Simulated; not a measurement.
**Charge state −1 of V_Ga-H in GaN (P6_3mc)**

How does the lattice of GaN (P6_3mc) respond to V_Ga-H at charge −1, and which states lie at the filling edge? The model is a cell of 72 host atoms with 1 Ga taken out and 1 H put in.

Method: plane-wave PAW DFT, r2SCAN; relaxation and single points of a defect supercell at fixed charge in a uniform background.

### 1. Starting point

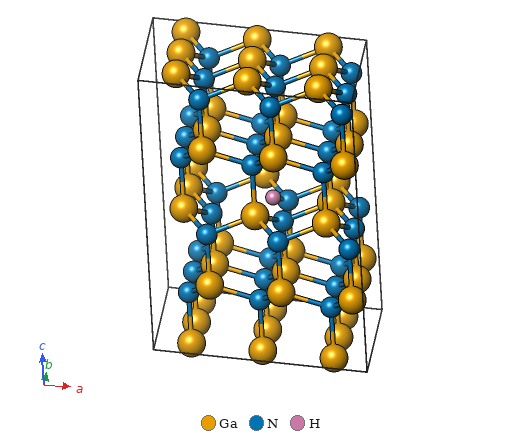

Start, viewed slightly off an axis; gallium orange, nitrogen blue, hydrogen pink. Some periodic images of atoms are drawn too.

The cell holds 72 atoms: 35 Ga, 36 N and 1 H. Its edges and angles: a = 9.550 Å, b = 9.550 Å, c = 10.368 Å, α = 90.0°, β = 90.0°, γ = 120.0°. It derives from GaN (space group P6_3mc). Nearest the centre at fractional (0.444, 0.556, 0.500): H72 at 0.92 Å, N11 at 1.95 Å, N42 at 1.95 Å, N34 at 1.95 Å, N39 at 1.95 Å, Ga44 at 3.18 Å, Ga40 at 3.18 Å, Ga13 at 3.18 Å. The cell carries charge −1.

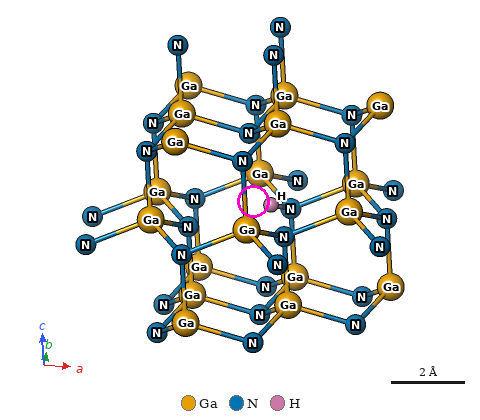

The atoms within 5 Å of the centre. A ring marks the centre wherever it is empty.

As a file:

```xyz
72
Lattice="9.5498 0.0000 0.0000 -4.7749 8.2704 0.0000 0.0000 0.0000 10.3677" Properties=species:S:1:pos:R:3 pbc="T T T"
Ga    1.5916    0.9189    2.5873
Ga    0.0000    1.8379    5.1792
N     1.5916    0.9189    4.5405
N     0.0000    1.8379    1.9486
Ga    1.5916    0.9189    7.7711
Ga    0.0000    1.8379   10.3630
N     1.5916    0.9189    9.7243
N     0.0000    1.8379    7.1324
Ga    0.0000    3.6757    2.5873
Ga   -1.5916    4.5947    5.1792
N     0.0000    3.6757    4.5405
N    -1.5916    4.5947    1.9486
Ga    0.0000    3.6757    7.7711
Ga   -1.5916    4.5947   10.3630
N     0.0000    3.6757    9.7243
N    -1.5916    4.5947    7.1324
Ga   -1.5916    6.4325    2.5873
Ga   -3.1833    7.3515    5.1792
N    -1.5916    6.4325    4.5405
N    -3.1833    7.3515    1.9486
Ga   -1.5916    6.4325    7.7711
Ga   -3.1833    7.3515   10.3630
N    -1.5916    6.4325    9.7243
N    -3.1833    7.3515    7.1324
Ga    4.7749    0.9189    2.5873
Ga    3.1833    1.8379    5.1792
N     4.7749    0.9189    4.5405
N     3.1833    1.8379    1.9486
Ga    4.7749    0.9189    7.7711
Ga    3.1833    1.8379   10.3630
N     4.7749    0.9189    9.7243
N     3.1833    1.8379    7.1324
Ga    3.1833    3.6757    2.5873
N     3.1833    3.6757    4.5405
N     1.5916    4.5947    1.9486
Ga    3.1833    3.6757    7.7711
Ga    1.5916    4.5947   10.3630
N     3.1833    3.6757    9.7243
N     1.5916    4.5947    7.1324
Ga    1.5916    6.4325    2.5873
Ga    0.0000    7.3515    5.1792
N     1.5916    6.4325    4.5405
N     0.0000    7.3515    1.9486
Ga    1.5916    6.4325    7.7711
Ga    0.0000    7.3515   10.3630
N     1.5916    6.4325    9.7243
N     0.0000    7.3515    7.1324
Ga    7.9582    0.9189    2.5873
Ga    6.3665    1.8379    5.1792
N     7.9582    0.9189    4.5405
N     6.3665    1.8379    1.9486
Ga    7.9582    0.9189    7.7711
Ga    6.3665    1.8379   10.3630
N     7.9582    0.9189    9.7243
N     6.3665    1.8379    7.1324
Ga    6.3665    3.6757    2.5873
Ga    4.7749    4.5947    5.1792
N     6.3665    3.6757    4.5405
N     4.7749    4.5947    1.9486
Ga    6.3665    3.6757    7.7711
Ga    4.7749    4.5947   10.3630
N     6.3665    3.6757    9.7243
N     4.7749    4.5947    7.1324
Ga    4.7749    6.4325    2.5873
Ga    3.1833    7.3515    5.1792
N     4.7749    6.4325    4.5405
N     3.1833    7.3515    1.9486
Ga    4.7749    6.4325    7.7711
Ga    3.1833    7.3515   10.3630
N     4.7749    6.4325    9.7243
N     3.1833    7.3515    7.1324
H     1.5916    5.4613    4.8780
```

Known beforehand: the electronic dielectric constant, (5.83, 5.83, 6.02), and the static one, (10.10, 10.10, 11.19), computed on the host (DFPT, PBEsol, on the r2SCAN cell), and a cell off the functional's own equilibrium shifts the ionic part.

The cell's shortest repeat is 9.5 Å.

The run is spin-polarised, with the moment locked to 1 μB.

### 2. Relaxation, r2SCAN

Each atom starts 0.05 Å or so off its site in a random direction: a symmetric start keeps its symmetry, and would miss off-centre moves and Jahn–Teller distortions. Forces are taken at one point at (¼, ¼, ¼). The cell holds 1 electron more than the neutral one, with a uniform background that keeps it neutral on the whole. The electron count is odd, so at least one spin is unpaired; this run locks the moment at 1 μB.

qm1_M1.relax/input.yaml reads:

```yaml
crystal:
  lattice:
    - [3.18327254, 0.0, 0.0]
    - [-1.59163627, 2.75679489, 0.0]
    - [0.0, 0.0, 5.18383161]
  atoms:
    - { symbol: Ga, position: [0.66666667, 0.33333333, 0.49910624] }
    - { symbol: Ga, position: [0.33333333, 0.66666667, 0.99910624] }
    - { symbol: "N", position: [0.66666667, 0.33333333, 0.87589376] }
    - { symbol: "N", position: [0.33333333, 0.66666667, 0.37589376] }
  supercell: [3, 3, 2]
  defects:
    - { vacancy: 33 }
    - { interstitial: { symbol: H, position: [0.496837, 0.660341, 0.470503] } }
total_charge: -1
basis:
  ecutwfc: 500
  xc_grid: 2
hamiltonian:
  xc: r2scan
  pseudopotentials: { kind: paw, paw: { folder: soft_1 } }
kpoints:
  mp_grid: { grid: [1, 1, 1], shift: [0.25, 0.25, 0.25] }
magnetization:
  spin_polarized: true
  initial_magnetization: 1
  spin_locking: { lock_magnetization: hard }
scf:
  occupations: { method: fixed }
  max_iter: 80
output:
  forces: true
  charged_corrections:
    epsilon: [5.83, 5.83, 6.02]
    static_epsilon: [10.1, 10.1, 11.19]
    defect_position: [0.444444, 0.555556, 0.499553]
relax:
  f_tol: 0.02
  max_steps: 80
  random_displacement: { amplitude: 0.05, seed: 829 }
checkpoint:
  write: "../qm1_M1.relax.run"
  compress: false
  write_wavefunctions: true
  write_every: 100000
```

The run is started by

```
$ dft run input.yaml --threads 4 --pin off --max-ram 15073MiB --backend cpu --events-out ev --progress --plain --runs-dir out
```

Numbers of over 12 decimals in the logs are rounded to 6 here.

The log of the run:

```text
[... repeated set-up lines and file paths are left out, and long positions are rounded to six places ...]
Warning: This run holds its total moment fixed (magnetization.spin_locking.lock_magnetization: hard) and mixes its density by anderson or broyden (scf.mixing.algorithm, typed or taken by auto). [...]
Engine: dft, aarch64-unknown-linux-gnu
Pseudopotentials: kind: paw
Pseudopotential: Ga, paw, valence charge 13, recommended cutoff 500 eV (meta_gga), soft_1/Ga.paw
Pseudopotential: N, paw, valence charge 5, recommended cutoff 500 eV (meta_gga), soft_1/N.paw
Pseudopotential: H, paw, valence charge 1, recommended cutoff 500 eV (meta_gga), soft_1/H.paw
Functional definition: r2SCAN
  parameter k0 = 0.174
  parameter k1 = 0.065
  parameter a1 = 4.9479
  exchange = r2scan_x(k0 = k0, k1 = k1, a1 = a1)
  correlation = r2scan_c
Crystal: 72 atoms, lattice volume = 818.845 Å³
Basis set: ecut = 500 eV, 20899 PW (Γ), exchange–correlation on 144×144×160 points (8 copies of the dense FFT grid, shifted against one another)
Bands: 391, of which v1, the nominal top of the filled ones, is band 319 counted from 1 (318 counted from 0)
Symmetry: 1 space group operations
k-points: 1
Non-local potential: Ga, projectors of the file, l = 0: 2, l = 1: 2, l = 2: 3, l = 3: 1
Non-local potential: N, projectors of the file, l = 0: 2, l = 1: 2, l = 2: 1
Non-local potential: H, projectors of the file, l = 0: 2, l = 1: 1
PAW form: soft (Blöchl's): semilocal exchange-correlation on the pseudo side does not see the compensation charge
PAW frozen core: Ga, regenerated for the run's functional (the file was generated under x = pbe(κ = 0.804, μ = 0.219515), c = pbe(β = 0.066725))
PAW frozen core: N, regenerated for the run's functional (the file was generated under x = pbe(κ = 0.804, μ = 0.219515), c = pbe(β = 0.066725))
PAW one-centre angular grid: Ga, 590 points (default); XC on 160 Gauss nodes
PAW one-centre angular grid: N, 302 points (default); XC on 160 Gauss nodes
PAW one-centre angular grid: H, 302 points (default); XC on 160 Gauss nodes
Initial density: superposition of atomic densities (chi_scale 0.1, normalization cell, long waves kept (reshape's long-wave potential 0.27 eV rms))
Starting moments: Σ|m| = 1 μB on 72 of 72 sites
Initial wavefunctions: pseudopotential atomic-orbital guess
Functional: x = r2scan, c = r2scan; τ floored in thin density (d = 2e-4 eV/Å³)
SCF iter   1: F=—  HF=-146574.854531 eV  |F-HF|=—  |Δ(HF+E_count)|=         —  Δρ=5.66e-2 (↑5.50e-2 ↓5.66e-2)  dr2=8.41e1  dr2_τ=2.56e0  dr2_m=3.30e-1  M=1.000 μB ∫|m|=1.076 μB  β_m=1.20  ethr=3.10e-3  ⟨swp⟩=4.0  Hψ=2050  notcnv=0  defer=136
preconditioner: auto → Resta (q_TF=auto, 2.616 Å⁻¹)  ε∞=4.4  [insulator: Δε(μ)=0.300 eV  Ē_g=17.723 eV  n_scr=236 (ndim 8)  ℏωp=32.8 eV  f_vac=0.000  ε∞_Penn≈4.4]
spin=Collinear: Resta preconditioning applied to the charge; magnetization (m = ρ↑ − ρ↓) channel mixes plain (no charge-response kernel on spin).
SCF iter   2: F=—  HF=-146561.956448 eV  |F-HF|=—  |Δ(HF+E_count)|=    1.29e1  Δρ=3.55e-2 (↑3.55e-2 ↓3.54e-2)  dr2=3.05e1  dr2_τ=1.29e-1  dr2_m=2.48e-2  M=1.000 μB ∫|m|=1.217 μB  β_m=1.20  ethr=3.10e-3  ⟨swp⟩=2.5  Hψ=1489  notcnv=0  defer=136  κ⁻¹=1.0e0(r=1)
SCF iter   3: F=—  HF=-146559.966520 eV  |F-HF|=—  |Δ(HF+E_count)|=    1.99e0  Δρ=1.70e-2 (↑1.67e-2 ↓1.70e-2)  dr2=5.14e0  dr2_τ=3.71e-2  dr2_m=1.42e-2  M=1.000 μB ∫|m|=1.280 μB  β_m=1.20  ethr=3.10e-3  ⟨swp⟩=2.0  Hψ=1283  notcnv=0  defer=140  κ⁻¹=8.8e-2(r=2)
SCF iter   4: F=—  HF=-146560.157220 eV  |F-HF|=—  |Δ(HF+E_count)|=   1.91e-1  Δρ=1.06e-2 (↑9.58e-3 ↓1.06e-2)  dr2=1.96e0  dr2_τ=2.03e-2  dr2_m=3.94e-2  M=1.000 μB ∫|m|=1.254 μB  β_m=1.20  ethr=8.07e-4  ⟨swp⟩=2.0  Hψ=1152  notcnv=0  defer=138  κ⁻¹=1.8e-2(r=3)
SCF iter   5: F=—  HF=-146560.171169 eV  |F-HF|=—  |Δ(HF+E_count)|=   1.39e-2  Δρ=8.90e-3 (↑5.34e-3 ↓8.90e-3)  dr2=1.71e0  dr2_τ=9.34e-3  dr2_m=6.06e-2  M=1.000 μB ∫|m|=1.264 μB  β_m=1.20  ethr=3.08e-4  ⟨swp⟩=2.0  Hψ=1225  notcnv=0  defer=141  κ⁻¹=8.1e-4(r=4)
SCF iter   6: F=—  HF=-146560.049686 eV  |F-HF|=—  |Δ(HF+E_count)|=   1.21e-1  Δρ=5.37e-3 (↑5.37e-3 ↓4.96e-3)  dr2=6.44e-1  dr2_τ=6.26e-3  dr2_m=3.27e-3  M=1.000 μB ∫|m|=1.236 μB  β_m=1.20  ethr=2.68e-4  ⟨swp⟩=2.5  Hψ=1327  notcnv=0  defer=141  κ⁻¹=7.1e-4(r=5)
SCF iter   7: F=—  HF=-146560.116976 eV  |F-HF|=—  |Δ(HF+E_count)|=   6.73e-2  Δρ=8.12e-3 (↑2.31e-3 ↓8.12e-3)  dr2=8.72e-1  dr2_τ=1.72e-2  dr2_m=1.25e-1  M=1.000 μB ∫|m|=1.256 μB  β_m=1.20  ethr=1.01e-4  ⟨swp⟩=2.0  Hψ=1043  notcnv=0  defer=141  κ⁻¹=6.6e-4(r=6)
SCF iter   8: F=—  HF=-146560.128333 eV  |F-HF|=—  |Δ(HF+E_count)|=   1.14e-2  Δρ=1.84e-3 (↑1.56e-3 ↓1.84e-3)  dr2=5.65e-2  dr2_τ=4.91e-4  dr2_m=1.57e-3  M=1.000 μB ∫|m|=1.225 μB  β_m=1.20  ethr=1.01e-4  ⟨swp⟩=3.5  Hψ=1241  notcnv=0  defer=141  κ⁻¹=1.6e-4(r=7)
SCF iter   9: F=—  HF=-146560.147242 eV  |F-HF|=—  |Δ(HF+E_count)|=   1.89e-2  Δρ=1.11e-3 (↑1.11e-3 ↓1.04e-3)  dr2=1.71e-2  dr2_τ=1.77e-4  dr2_m=4.68e-4  M=1.000 μB ∫|m|=1.224 μB  β_m=1.20  ethr=8.88e-6  ⟨swp⟩=2.0  Hψ=1325  notcnv=0  defer=141  κ⁻¹=1.3e-4(r=8)
SCF iter  10: F=—  HF=-146560.158074 eV  |F-HF|=—  |Δ(HF+E_count)|=   1.08e-2  Δρ=7.53e-4 (↑4.62e-4 ↓7.53e-4)  dr2=8.87e-3  dr2_τ=7.35e-5  dr2_m=6.11e-4  M=1.000 μB ∫|m|=1.224 μB  β_m=1.20  ethr=2.68e-6  ⟨swp⟩=2.0  Hψ=1225  notcnv=0  defer=141  κ⁻¹=7.8e-5(r=8)
SCF iter  11: F=—  HF=-146560.158636 eV  |F-HF|=—  |Δ(HF+E_count)|=   5.62e-4  Δρ=5.06e-4 (↑4.19e-4 ↓5.06e-4)  dr2=4.81e-3  dr2_τ=3.14e-5  dr2_m=1.24e-4  M=1.000 μB ∫|m|=1.221 μB  β_m=1.20  ethr=1.39e-6  ⟨swp⟩=2.0  Hψ=1288  notcnv=0  defer=136  κ⁻¹=2.3e-4(r=8)
SCF iter  12: F=—  HF=-146560.159287 eV  |F-HF|=—  |Δ(HF+E_count)|=   6.51e-4  Δρ=4.17e-4 (↑1.73e-4 ↓4.17e-4)  dr2=2.24e-3  dr2_τ=4.23e-5  dr2_m=3.17e-4  M=1.000 μB ∫|m|=1.222 μB  β_m=1.20  ethr=7.56e-7  ⟨swp⟩=2.5  Hψ=1224  notcnv=0  defer=141  κ⁻¹=5.3e-5(r=8)
SCF iter  13: F=—  HF=-146560.159239 eV  |F-HF|=—  |Δ(HF+E_count)|=   4.74e-5  Δρ=1.87e-4 (↑9.16e-5 ↓1.87e-4)  dr2=5.28e-4  dr2_τ=6.69e-6  dr2_m=4.47e-5  M=1.000 μB ∫|m|=1.222 μB  β_m=1.20  ethr=3.52e-7  ⟨swp⟩=2.5  Hψ=1223  notcnv=0  defer=141  κ⁻¹=2.6e-5(r=8)
SCF iter  14: F=—  HF=-146560.159336 eV  |F-HF|=—  |Δ(HF+E_count)|=   9.66e-5  Δρ=8.92e-5 (↑4.96e-5 ↓8.92e-5)  dr2=1.09e-4  dr2_τ=1.44e-6  dr2_m=8.85e-6  M=1.000 μB ∫|m|=1.221 μB  β_m=1.20  ethr=8.29e-8  ⟨swp⟩=2.0  Hψ=1221  notcnv=0  defer=141  κ⁻¹=1.1e-5(r=8)
[...]
SCF iter   6: F=—  HF=-146562.481274 eV  |F-HF|=—  |Δ(HF+E_count)|=   5.19e-4  Δρ=1.80e-5 (↑1.80e-5 ↓1.72e-5)  dr2=4.73e-6  dr2_τ=4.31e-8  dr2_m=1.05e-7  M=1.000 μB ∫|m|=1.217 μB  β_m=1.20  ethr=4.33e-9  ⟨swp⟩=2.0  Hψ=1231  notcnv=0  defer=132  κ⁻¹=3.1e-4(r=5)
SCF iter   7: F=—  HF=-146562.481276 eV  |F-HF|=—  |Δ(HF+E_count)|=   2.03e-6  Δρ=6.99e-6 (↑6.99e-6 ↓6.74e-6)  dr2=1.11e-6  dr2_τ=1.30e-8  dr2_m=2.49e-8  M=1.000 μB ∫|m|=1.217 μB  β_m=1.20  ethr=7.42e-10  ⟨swp⟩=2.5  Hψ=1241  notcnv=0  defer=132  κ⁻¹=3.1e-4(r=6)
SCF iter   8: F=—  HF=-146562.481276 eV  |F-HF|=—  |Δ(HF+E_count)|=   5.86e-7  Δρ=4.86e-6 (↑4.48e-6 ↓4.86e-6)  dr2=5.78e-7  dr2_τ=3.53e-9  dr2_m=5.62e-9  M=1.000 μB ∫|m|=1.217 μB  β_m=1.20  ethr=1.74e-10  ⟨swp⟩=2.0  Hψ=1220  notcnv=0  defer=132  κ⁻¹=3.1e-5(r=7)
SCF iter   9: F=—  HF=-146562.481277 eV  |F-HF|=—  |Δ(HF+E_count)|=   1.62e-7  Δρ=2.66e-6 (↑2.10e-6 ↓2.66e-6)  dr2=1.38e-7  dr2_τ=2.18e-9  dr2_m=1.16e-8  M=1.000 μB ∫|m|=1.217 μB  β_m=1.20  ethr=9.08e-11  ⟨swp⟩=2.5  Hψ=1232  notcnv=0  defer=132  κ⁻¹=1.2e-5(r=8)
SCF iter  10: F=—  HF=-146562.481277 eV  |F-HF|=—  |Δ(HF+E_count)|=   2.59e-8  Δρ=1.61e-6 (↑8.45e-7 ↓1.61e-6)  dr2=4.14e-8  dr2_τ=5.83e-10  dr2_m=3.80e-9  M=1.000 μB ∫|m|=1.217 μB  β_m=1.20  ethr=1.57e-11  ⟨swp⟩=3.5  Hψ=2018  notcnv=0  κ⁻¹=5.2e-6(r=8)
SCF iter  11: F=-146562.481277 eV  HF=-146562.481277 eV  |F-HF|=3.64e-9  |Δ(HF+E_count)|=   8.79e-9  Δρ=7.89e-7 (↑3.94e-7 ↓7.89e-7)  dr2=1.01e-8  dr2_τ=1.37e-10  dr2_m=7.61e-10  M=1.000 μB ∫|m|=1.217 μB  ethr=6.51e-12  ⟨swp⟩=3.5  Hψ=1998  notcnv=0
SCF 10 converged in 11 iterations: F = -146562.481277 eV  dr2 = 1.01e-8
relax step  10: F+E_penalty+E_count = -146562.48127655 eV  Δ(F+E_penalty+E_count) = -2.686e-5 eV  max|allowed force component| = 4.494e-3 eV/Å  Δτ_max = 0.0016 Å  (11 SCF iters, accepted)
NSCF: frozen V_eff on 1 k-points
the band table was solved once a step of the walk had ended and its energy, with any forces and stress, was formed, with the checks that follow a solve (3007 applications of the Hamiltonian). They found nothing against the state; [...]
iter 1 solved again at ethr=1.58e-12 eV; its pass at ethr=3.10e-3 eV (dr2=1.01e-8 eV) is discarded
SCF iter   1: F=—  HF=-146562.481277 eV  |F-HF|=—  |Δ(HF+E_count)|=         —  Δρ=7.89e-7 (↑3.94e-7 ↓7.89e-7)  dr2=1.01e-8  dr2_τ=1.37e-10  dr2_m=7.62e-10  M=1.000 μB ∫|m|=1.217 μB  β_m=1.20  ethr=1.58e-12  ⟨swp⟩=2.0  Hψ=2801  notcnv=0
SCF iter   2: F=-146562.481277 eV  HF=-146562.481277 eV  |F-HF|=2.85e-9  |Δ(HF+E_count)|=   4.83e-9  Δρ=7.11e-7 (↑3.83e-7 ↓7.11e-7)  dr2=1.26e-8  dr2_τ=4.46e-11  dr2_m=3.70e-10  M=1.000 μB ∫|m|=1.217 μB  ethr=1.58e-12  ⟨swp⟩=2.5  Hψ=1428  notcnv=0
SCF 11 converged in 2 iterations: F = -146562.481277 eV  dr2 = 1.26e-8
NSCF: frozen V_eff on 1 k-points
the band table was solved once a step of the walk had ended and its energy, with any forces and stress, was formed, with the checks that follow a solve (2233 applications of the Hamiltonian). They found nothing against the state; [...]
SCF converged after 2 iterations
Stability not checked: this state was not tested for a lower state beside it, because the mixer in use, unlike msr1, does not test its closes by its own steps (another_mixer; see scf.mixing.algorithm and scf.lower_state_search)
Magnetization: 1.0000 μB (319.0000 up, 318.0000 down)
Absolute magnetization: 1.2191 μB (∫|ρ↑−ρ↓|, with the PAW one-centre terms)
Spin contamination: 0.0097 ħ² per cell (⟨S²⟩ above its minimum at these occupations)
Per-site moments (μB) at R_I (Å): [(-6.336058457103443e-5, 0.800467), (0.000230623, 0.773546), (0.0020358, 0.800129), [... 69 left out ...]
Free energy (F): -146562.481277 eV
Harris-Foulkes:  -146562.481277 eV  (|F-HF|=2.85e-9)
Internal energy: -146562.481277 eV  (E = F + TS)
E sigma→0 (E₀):  -146562.481277 eV
Fermi energy:    9.664592 (↑ 9.443955, ↓ 9.664592) eV
--- Per-component energies (eV) ---
  E_band       = -702.088992
  E_kinetic    = 8569.097523
  E_local      = -51323.920261  (includes V_loc(G=0)·N_el)
  E_nonlocal   = -1818.705576
  E_hartree    = 32226.419933
  E_xc         = -4131.702612
  E_vxc        = -5010.061895  (∫ρ·V_xc dr)
  E_paw        = -75080.160264  (= ΣΔE_a)
  E_vpaw       = -15845.368393  (= ΣTr[D̂ρ^β])
  E_aug_tail   = 0.000797  (compensation charges beyond the density's cutoff)
  E_vtau       = 274.029809  (kinetic-family band-sum trace: ∫τ·v_τ [+ j·A + Jᵃ·Aᵃ] dr)
  E_ewald      = -54979.589196
  E_core_change = -23.921620  (= ΣΔE_core)
  E_smearing   = -0.000000  (= −TS)
  E_closure    = -0.000000  (closes the sum)
  E_deformation_potential = -17.762425  (in the stress; not in F)
  Σ components = -146562.481277   (vs F -146562.481277, Δ=0.00e0)
--- Forces (eV/Å), atoms counted from 1 ---
  atom   1  Ga     0.00015641    -0.00005856     0.00002205
  atom   2  Ga     0.00062898     0.00058281     0.00093022
  [... 6 atoms left out ...]
  atom   9  Ga     0.00046272     0.00010964     0.00027362
  [... 1 atom left out ...]
  atom  11  N     -0.00026647    -0.00062238     0.00064826
  [... 1 atom left out ...]
  atom  13  Ga    -0.00031592    -0.00017643    -0.00112012
  [... 19 atoms left out ...]
  atom  33  Ga     0.00026702    -0.00017521    -0.00025581
  atom  34  N     -0.00007931     0.00000262     0.00067934
  [... 4 atoms left out ...]
  atom  39  N     -0.00022375     0.00019780     0.00091465
  atom  40  Ga     0.00021437     0.00069133    -0.00038434
  [... 1 atom left out ...]
  atom  42  N     -0.00031434     0.00424661    -0.00088160
  [... 1 atom left out ...]
  atom  44  Ga    -0.00014297    -0.00015432    -0.00187364
  [... 27 atoms left out ...]
  atom  72  H     -0.00032188    -0.00446562     0.00216568
  max |Σ_I F_I| component: 6.06e-3 eV/Å
--- Charged-cell corrections in eV (Makov–Payne, q = -1.000 e, ε = [10.100, 10.100, 11.190]) ---
  F (periodic)     = -146562.481277  (uncorrected; the corrections below are reported, never added to it)
  E_corr1          = +0.209877  (monopole, q²α_M/2ε̄L, of the cell on which ε is isotropic)
  F Makov-Payne    = -146562.271400  (F + E_corr1; no measured alignment; for a localised charge, not one spread in a band: unchecked)
  no potential alignment in this run, which stands beside a crystal: run the host's input off dft write-host-input, and read the two finished runs by dft place-levels (neither reads a slab, a wire or a sheet, whose cell leaves a vacuum)
--- Band table (eV) ---
  k-point 0 ↑: bands = ["-7.5354", "-7.3529", "-7.2655", "-7.1491", [... 383 left out ...] "18.3361", "18.4423", "18.6169", "18.7032"]
  k-point 0 ↓: bands = ["-7.5237", "-7.3464", "-7.2421", "-7.1374", [... 383 left out ...] "18.3571", "18.4611", "18.6364", "18.7186"]
--- Relaxed structure (10 steps of the walk, 8 accepted, 0 SCFs on fresh bases) ---
  F+E_penalty+E_count = -146562.48127655 eV   max|allowed force component| = 4.494e-3 eV/Å
  atoms:
    - { symbol: Ga, position: [0.222088, 0.111412, 0.249865] }
    - { symbol: Ga, position: [0.113766, 0.227328, 0.499141] }
    [... 6 atoms left out ...]
    - { symbol: Ga, position: [0.221616, 0.443900, 0.252185] }
    [... 1 atom left out ...]
    - { symbol: N, position: [0.207509, 0.437929, 0.432964] }
    [... 1 atom left out ...]
    - { symbol: Ga, position: [0.228943, 0.447653, 0.745220] }
    [... 19 atoms left out ...]
    - { symbol: Ga, position: [0.554501, 0.444733, 0.248066] }
    - { symbol: N, position: [0.567213, 0.434146, 0.431781] }
    [... 4 atoms left out ...]
    - { symbol: N, position: [0.447191, 0.557182, 0.696086] }
    - { symbol: Ga, position: [0.553979, 0.775282, 0.247656] }
    [... 1 atom left out ...]
    - { symbol: N, position: [0.557014, 0.782794, 0.435830] }
    [... 1 atom left out ...]
    - { symbol: Ga, position: [0.553958, 0.773450, 0.748798] }
    [... 27 atoms left out ...]
    - { symbol: H, position: [0.494892, 0.665906, 0.470121] }
```

The job ended after 12 min (4 threads of Arm Neoverse V2, shared host; peak memory 4.8 GiB; 48 min of CPU time).

(Continued in part 2 of 2.)

[Logs are printed without paths, hosts, clocks, repeated set-up lines and the standing remarks that a program may print on its own settings, such as how far it seeks lower states.]

[Hosts, paths, dates, database ids (printed as entryN), source tags and the programs' standing remarks are cut or masked in the printed files.]

[A defect's name tells the site on which it was built; relaxed atoms can leave that site.]

[For some hosts the program warned that the k-mesh of the response run may be too coarse for force constants and the static dielectric constant; such warnings are not shown here.]
